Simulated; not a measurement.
Single-point calculation of TaN

TaN (6 atoms in the cell), computed with DFT, PBE, paw_fr, spin-orbit coupling.

The structure derives from an entry of the Crystallography Open Database. Figures and captions count atoms from 1; the log counts them from 0 in places.

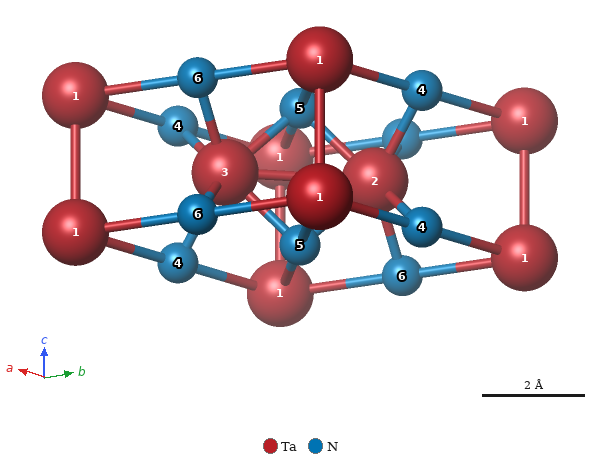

Fig. 1: The structure as given in the input (ball-and-stick view of the cell of the calculation, seen at an oblique angle; atoms are numbered from 1 in the order of the input). An atom can appear more than once, as a periodic image.

Input file
```yaml
crystal:
  lattice:
    - [5.180346349916, 0.0, 0.0]
    - [-2.590173174958, 4.486311539429, 0.0]
    - [0.0, 0.0, 2.913227769774]
  atoms:
    - { symbol: Ta, position: [3.872240925038e-35, 5.268233766796e-36, 0.0], spin: 2.0, spin_axis: [0, 0, 1] }
    - { symbol: Ta, position: [0.3333333333333, 0.6666666666667, 0.5], spin: 2.0, spin_axis: [0, 0, -1] }
    - { symbol: Ta, position: [0.6666666666667, 0.3333333333333, 0.5], spin: 2.0, spin_axis: [0, 0, -1] }
    - { symbol: "N", position: [0.5, -2.047723372253e-37, 0.0] }
    - { symbol: "N", position: [0.5, 0.5, 0.0] }
    - { symbol: "N", position: [0.0, 0.5, 0.0] }
basis:
  ecutwfc: "400 eV"
  ecutrho_ratio: 4
kpoints:
  mp_grid: { grid: [8, 8, 10] }
hamiltonian:
  xc: pbe
  pseudopotentials: { kind: paw_fr }
scf:
  occupations: { method: gaussian, width: 0.05 }
output:
  forces: true
  stress: true
magnetization:
  noncollinear: true
  spin_orbit: true
```

Hardware: 4 threads of Arm Neoverse V1, 24 GiB of memory available, shared host.

Command:
```bash
dft run input.yaml --threads 4 --pin off --max-ram 8192MiB --backend cpu --events-out ev --progress --plain --runs-dir out
```

Output
```
Warning: basis.ecutwfc = 400 eV is below the records' recommended 420 eV, and the density's cutoff is lower with it unless basis.ecutrho_ratio is high enough to keep the records' density cutoff: compare with a run at a higher cutoff
Warning: basis.ecutrho_ratio = 4 (ecutrho = 1600 eV) is below the records' recommended 1680 eV
Warning: output.stress: scf.convergence.dr2_threshold = 1e-7 eV (the SCF's general default) is looser than the 6e-10 eV advised for a printed stress (1e-10 eV for each atom of the cell: 6). What an SCF threshold leaves in a stress goes as its square root, and in the free energy as the threshold itself, and one threshold admits the most on a small cell: of the crystals measured, under no hybrid functional and no lock of the moments, on runs that ended without the residual-converged pass, on stresses that held no estimate of that error, the worst erred by over 100 MPa in a component at 1e-7 eV an atom and by under 5 at 1e-10. Set scf.convergence.dr2_threshold to 6e-10 eV or tighter. The threshold is an SCF's pass mark: one that does not reach it within its budget of iterations ends unconverged, or closes short of it on a stop that the run arms, and scf.convergence.dr2_threshold's page says what that costs each kind of run
Engine: dft, aarch64-unknown-linux-gnu
Pseudopotentials: kind: paw_fr
Pseudopotential: Ta, paw_fr, valence charge 13, recommended cutoff 420 eV (normal), Ta.paw#standard-fr
Pseudopotential: N, paw_fr, valence charge 5, recommended cutoff 420 eV (normal), N.paw#standard-fr
Functional definition: PBE
  parameter kappa = 0.804
  parameter beta = 0.06672455060314922
  exchange = pbe_x(kappa = kappa, mu = beta*pi^2/3)
  correlation = pbe_c(beta = beta)
Crystal: 6 atoms, lattice volume = 67.705 Å³
Basis set: ecut = 400 eV, 1251 PW (Γ), exchange–correlation on 72×72×40 points (8 copies of the dense FFT grid, shifted against one another)
Bands: 66, of which v1, the nominal top of the filled ones, is band 54 counted from 1 (53 counted from 0)
Symmetry: 12 space group operations + 12 with time reversal
Magnetic group: BNS 191.240 (UNI 1470), of the structure as read, at distance tolerance 4.1e-5 Å
k-points: 60 of 640 (time reversal used)
Projection manifold: j_resolved (fully-relativistic pseudo-atomic orbitals)
Non-local potential: Ta, projectors of the file, l = 0: 3, l = 1: 4, l = 2: 4, l = 3: 2
Non-local potential: N, projectors of the file, l = 0: 2, l = 1: 4, l = 2: 2
PAW form: soft (Blöchl's): semilocal exchange-correlation on the pseudo side does not see the compensation charge
PAW one-centre angular grid: Ta, 590 points (default); XC on 64 Gauss nodes
PAW one-centre angular grid: N, 110 points (default); XC on 64 Gauss nodes
Initial density: superposition of atomic densities (chi_scale 0.1, normalization cell, long waves kept (reshape's long-wave potential 0.02 eV rms))
Starting moments: Σ|m| = 6 μB on 3 of 6 sites
Initial wavefunctions: pseudopotential atomic-orbital guess
Functional: x = pbe(κ = 0.804, μ = 0.2195149727645171), c = pbe(β = 0.06672455060314922)
SCF iter   1: F=—  HF=-31020.451427 eV  |F-HF|=—  |Δ(HF+E_count)|=         —  Δρ=1.51e-1  dr2=4.91e0  dr2_m=3.56e0  ethr=3.10e-3  |M|=1.19e-1 ∫|m|=9.50e-1 μB  |m|>n=0.0e0 m-floor=0.0e0 τ_xc=5.0e-15 mc-row=0.0e0  β_m=0.30  ⟨swp⟩=5.5  Hψ=18224  notcnv=0  defer=10
preconditioner: auto → Kerker (q_TF=auto, 2.627 Å⁻¹)  [metal: Δε(μ)=0.003 eV  Ē_g=9.669 eV  σ=0.050 eV  W_gap=0.03  n_scr=26 (ndim 8)  ℏωp=24.7 eV  f_vac=0.000  D(μ)=2.20/eV (n_scr^D=14)]
spin=Noncollinear: Kerker preconditioning applied to the charge; magnetization (m_x, m_y, m_z) channels mix plain (no charge-response kernel on spin).
SCF iter   2: F=—  HF=-31020.308857 eV  |F-HF|=—  |Δ(HF+E_count)|=   1.43e-1  Δρ=1.09e-1  dr2=1.88e0  dr2_m=1.84e0  ethr=3.10e-3  |M|=7.47e-2 ∫|m|=7.77e-1 μB  |m|>n=0.0e0 m-floor=0.0e0 τ_xc=4.6e-4 mc-row=0.0e0  β_m=0.30  ⟨swp⟩=2.4  Hψ=6302  notcnv=0  defer=352
SCF iter   3: F=—  HF=-31020.296809 eV  |F-HF|=—  |Δ(HF+E_count)|=   1.20e-2  Δρ=7.82e-2  dr2=2.75e-1  dr2_m=9.48e-1  ethr=3.10e-3  |M|=5.44e-2 ∫|m|=6.56e-1 μB  |m|>n=0.0e0 m-floor=0.0e0 τ_xc=5.8e-4 mc-row=0.0e0  β_m=0.30  ⟨swp⟩=2.8  Hψ=6462  notcnv=0  defer=347
SCF iter   4: F=—  HF=-31020.425321 eV  |F-HF|=—  |Δ(HF+E_count)|=   1.29e-1  Δρ=5.69e-2  dr2=2.68e-2  dr2_m=5.03e-1  ethr=5.10e-4  |M|=4.20e-2 ∫|m|=5.23e-1 μB  |m|>n=0.0e0 m-floor=0.0e0 τ_xc=5.5e-4 mc-row=0.0e0  β_m=0.30  ⟨swp⟩=2.8  Hψ=5746  notcnv=0  defer=355
SCF iter   5: F=—  HF=-31020.513885 eV  |F-HF|=—  |Δ(HF+E_count)|=   8.86e-2  Δρ=4.16e-2  dr2=7.87e-3  dr2_m=2.69e-1  ethr=4.96e-5  |M|=3.67e-2 ∫|m|=4.20e-1 μB  |m|>n=0.0e0 m-floor=0.0e0 τ_xc=4.7e-4 mc-row=0.0e0  β_m=0.30  ⟨swp⟩=2.4  Hψ=5742  notcnv=0  defer=344
SCF iter   6: F=—  HF=-31020.564323 eV  |F-HF|=—  |Δ(HF+E_count)|=   5.04e-2  Δρ=3.06e-2  dr2=9.60e-4  dr2_m=1.45e-1  ethr=1.46e-5  |M|=3.25e-2 ∫|m|=3.36e-1 μB  |m|>n=0.0e0 m-floor=0.0e0 τ_xc=3.8e-4 mc-row=0.0e0  β_m=0.30  ⟨swp⟩=2.0  Hψ=5579  notcnv=0  defer=344
SCF iter   7: F=—  HF=-31020.593680 eV  |F-HF|=—  |Δ(HF+E_count)|=   2.94e-2  Δρ=2.25e-2  dr2=1.52e-4  dr2_m=7.88e-2  ethr=1.78e-6  |M|=2.69e-2 ∫|m|=2.69e-1 μB  |m|>n=0.0e0 m-floor=0.0e0 τ_xc=2.9e-4 mc-row=0.0e0  β_m=0.30  ⟨swp⟩=2.5  Hψ=6622  notcnv=0  defer=343
Mixer restart at iter 7: flushing history
spin-set hold released at iteration 7 (site moments contracting): the magnetisation degrees of freedom join the quasi-Newton model from the next iteration; the mixer history was flushed
SCF iter   8: F=—  HF=-31020.610551 eV  |F-HF|=—  |Δ(HF+E_count)|=   1.69e-2  Δρ=1.67e-2  dr2=6.90e-5  dr2_m=4.33e-2  ethr=2.81e-7  |M|=2.23e-2 ∫|m|=2.16e-1 μB  |m|>n=0.0e0 m-floor=0.0e0 τ_xc=2.2e-4 mc-row=0.0e0  β_m=0.65  ⟨swp⟩=3.0  Hψ=7853  notcnv=0  defer=343
SCF iter   9: F=—  HF=-31020.634744 eV  |F-HF|=—  |Δ(HF+E_count)|=   2.42e-2  Δρ=1.38e-3  dr2=1.19e-5  dr2_m=2.96e-4  ethr=1.28e-7  |M|=5.92e-3 ∫|m|=3.92e-2 μB  |m|>n=0.0e0 m-floor=0.0e0 τ_xc=2.5e-5 mc-row=0.0e0  β_m=0.82  ⟨swp⟩=4.4  Hψ=10607  notcnv=0  defer=350
SCF iter  10: F=—  HF=-31020.635276 eV  |F-HF|=—  |Δ(HF+E_count)|=   5.32e-4  Δρ=4.70e-4  dr2=7.61e-6  dr2_m=3.45e-5  ethr=2.21e-8  |M|=2.15e-3 ∫|m|=1.39e-2 μB  |m|>n=0.0e0 m-floor=0.0e0 τ_xc=4.5e-6 mc-row=0.0e0  β_m=0.91  ⟨swp⟩=3.0  Hψ=8529  notcnv=0  defer=347
SCF iter  11: F=—  HF=-31020.635308 eV  |F-HF|=—  |Δ(HF+E_count)|=   3.25e-5  Δρ=1.23e-4  dr2=1.05e-5  dr2_m=3.27e-7  ethr=1.41e-8  |M|=2.55e-4 ∫|m|=1.40e-3 μB  |m|>n=0.0e0 m-floor=0.0e0 τ_xc=1.4e-7 mc-row=0.0e0  β_m=0.75  ⟨swp⟩=3.0  Hψ=8247  notcnv=0  defer=347
SCF iter  12: F=—  HF=-31020.635307 eV  |F-HF|=—  |Δ(HF+E_count)|=   1.63e-6  Δρ=1.74e-5  dr2=1.34e-8  dr2_m=5.65e-8  ethr=1.41e-8  |M|=8.49e-5 ∫|m|=4.27e-4 μB  |m|>n=0.0e0 m-floor=0.0e0 τ_xc=3.5e-8 mc-row=0.0e0  β_m=0.87  ⟨swp⟩=2.0  Hψ=5468  notcnv=0  defer=347
SCF iter  13: F=—  HF=-31020.635307 eV  |F-HF|=—  |Δ(HF+E_count)|=   1.37e-7  Δρ=1.83e-6  dr2=1.70e-9  dr2_m=7.45e-10  ethr=2.48e-11  |M|=5.05e-6 ∫|m|=4.75e-5 μB  |m|>n=0.0e0 m-floor=0.0e0 τ_xc=3.8e-10 mc-row=0.0e0  β_m=0.94  ⟨swp⟩=4.5  Hψ=12098  notcnv=0
SCF iter  14: F=—  HF=-31020.635307 eV  |F-HF|=—  |Δ(HF+E_count)|=  7.42e-10  Δρ=5.26e-7  dr2=2.15e-10  dr2_m=5.77e-11  ethr=3.15e-12  |M|=6.19e-8 ∫|m|=1.42e-5 μB  |m|>n=0.0e0 m-floor=0.0e0 τ_xc=2.9e-11 mc-row=0.0e0  β_m=0.97  ⟨swp⟩=3.0  Hψ=8858  notcnv=0
SCF iter  15: F=-31020.635307 eV  HF=-31020.635307 eV  |F-HF|=7.28e-12  |Δ(HF+E_count)|=  5.09e-11  Δρ=1.05e-7  dr2=1.41e-11  dr2_m=2.15e-12  ethr=1.00e-12  |M|=2.94e-7 ∫|m|=3.10e-6 μB  |m|>n=0.0e0 m-floor=0.0e0 τ_xc=1.4e-13 mc-row=0.0e0  ⟨swp⟩=2.0  Hψ=6865  notcnv=0
WARN: the starting moments were not kept: the SCF closed with an absolute magnetisation of 3.1e-6 μB, where they sum to 6 μB in size (3 sites). That is at most 0.1 of that sum. Measured as dr2_m measures the in/out step, that magnetisation stands 6.6e-13 eV from none, at or under the dr2_threshold of 1.0e-7 eV: it is no larger than a step whose dr2_m would equal this threshold. The system may hold no moment; this SCF shows only that its start led to no more than that. To try another start: raise the starting moments (crystal.atoms[].spin, magnetization.per_species, magnetization.initial_magnetization, or on a non-collinear deck that types none of these the spinor_matrix: blocks that start its atoms; where the total moment is fixed, keep their sum and leave initial_magnetization as it is; typed ones take the place of any that the run laid by itself, positive ones on a crystal's lanthanoids without a Hubbard term where scf.initial_density.shell_occupations: [] is typed) or, if the notice of its spin-set hold's release reads "site moments contracting" or "site moments show no strong build", lengthen the hold (scf.mixing.spin_hold: { on: { confirm: 4 } }). Each may lead to a state that holds a moment. A second SCF, from the converged charge density, with the starting moments and any scf.initial_density.shell_occupations laid on it anew, would have followed, and was not run: the deck does not ask for one (magnetization.retry_lost_moments is false, the default). To let it run, set magnetization.retry_lost_moments: true and run the deck again, where that key's refused combinations let it; where memory then withholds it, that run's warning says so.
SCF 1 converged in 15 iterations: F = -31020.635307 eV  dr2 = 1.41e-11
  greatest PAW one-centre occupation: 0.999 electrons in one spin orbital (limit 2), on the Ta atom at site 2 (counted from 0), in its partial waves of l = 0
```

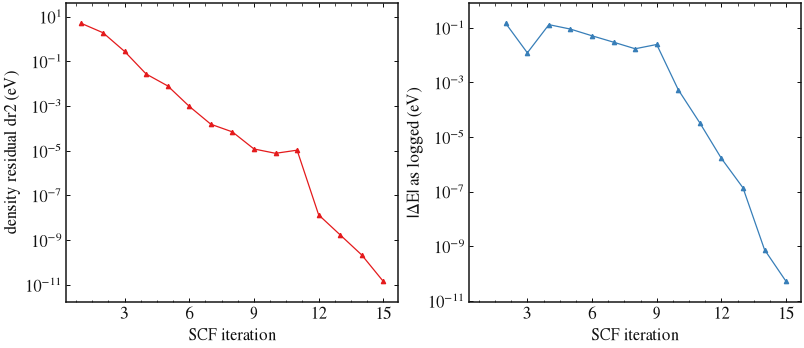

Fig. 2: Convergence of the self-consistent field: density residual dr2 and size of the energy change against the SCF iteration. The residual falls almost steadily, with no more than small rises.

```
SCF converged after 15 iterations
Magnetization: |M| = 0.0000 μB,  M = (-0.0000, +0.0000, -0.0000) μB
Absolute magnetization: 0.0000 μB (∫|m|, with the PAW one-centre terms)
  site 0: m = (+0.0000, +0.0000, -0.0000) μB, |m| = 0.0000 μB  (R = 1.07 Å)
  site 1: m = (+0.0000, +0.0000, +0.0000) μB, |m| = 0.0000 μB  (R = 0.86 Å)
  site 2: m = (-0.0000, -0.0000, +0.0000) μB, |m| = 0.0000 μB  (R = 0.86 Å)
  site 3: m = (-0.0000, -0.0000, -0.0000) μB, |m| = 0.0000 μB  (R = 0.86 Å)
  site 4: m = (+0.0000, -0.0000, -0.0000) μB, |m| = 0.0000 μB  (R = 0.86 Å)
  site 5: m = (+0.0000, +0.0000, -0.0000) μB, |m| = 0.0000 μB  (R = 0.86 Å)
Free energy (F): -31020.635307 eV
Harris-Foulkes:  -31020.635307 eV  (|F-HF|=7.28e-12)
Internal energy: -31020.634563 eV  (E = F + TS)
E sigma→0 (E₀):  -31020.634935 eV
Entropy (-TS):   -0.000744 eV (-0.124 meV/atom)
Fermi energy:    19.620178 eV
--- Per-component energies (eV) ---
  E_band       = -220.009305
  E_kinetic    = 1500.482642
  E_local      = -2061.515852  (includes V_loc(G=0)·N_el)
  E_nonlocal   = 170.490023
  E_hartree    = 706.595149
  E_xc         = -838.529552
  E_vxc        = -845.965635  (∫ρ·V_xc dr)
  E_paw        = -25631.172428  (= ΣΔE_a)
  E_vpaw       = -396.691821  (= ΣTr[D̂ρ^β])
  E_aug_tail   = 0.001009  (compensation charges beyond the density's cutoff)
  E_ewald      = -4866.985555
  E_smearing   = -0.000744  (= −TS)
  E_closure    = 0.000000  (closes the sum)
  Σ components = -31020.635307   (vs F -31020.635307, Δ=0.00e0)
--- Forces (eV/Å), atoms counted from 1 ---
  atom   1  Ta     0.00000000     0.00000000     0.00000000
  atom   2  Ta     0.00000000     0.00000000     0.00000000
  atom   3  Ta     0.00000000    -0.00000000     0.00000000
  atom   4  N      0.00000000     0.00000000     0.00000000
  atom   5  N      0.00000000     0.00000000     0.00000000
  atom   6  N      0.00000000     0.00000000     0.00000000
  max |Σ_I F_I| component: 4.55e-24 eV/Å
--- Stress (GPa, compression-positive) ---
       10.061552       0.000000       0.000000
       -0.000000      10.061552       0.000000
        0.000000       0.000000       9.136707
  P = ⅓ Tr σ = 9.7533 GPa (97.533 kbar)
```

Results in brief

```csv
quantity,value
outcome,converged
space group (tolerance 0.01 Å),P6/mmm (191)
electrons treated,54
free energy,−31020.6353 eV
Fermi energy,19.620 eV
net moment of the cell,0.00 μB
integrated absolute moment,0.00 μB
pressure,9.75 GPa
largest force (length of the vector),under 0.001 eV/Å
wall time,34 s (CPU time 2.2 min)
peak memory,0.94 GiB
```

Notes

Settings chosen away from the usual ones: kpoints.mp_grid.grid = [8, 8, 10], basis.ecutwfc = "400 eV", hamiltonian.pseudopotentials = {"kind": "paw_fr"}, magnetization = {"noncollinear": true, "spin_orbit": true}. The program warns: the cutoff is below the recommended one; some starting moments were not kept; the SCF threshold is looser than advised for the printed stress.
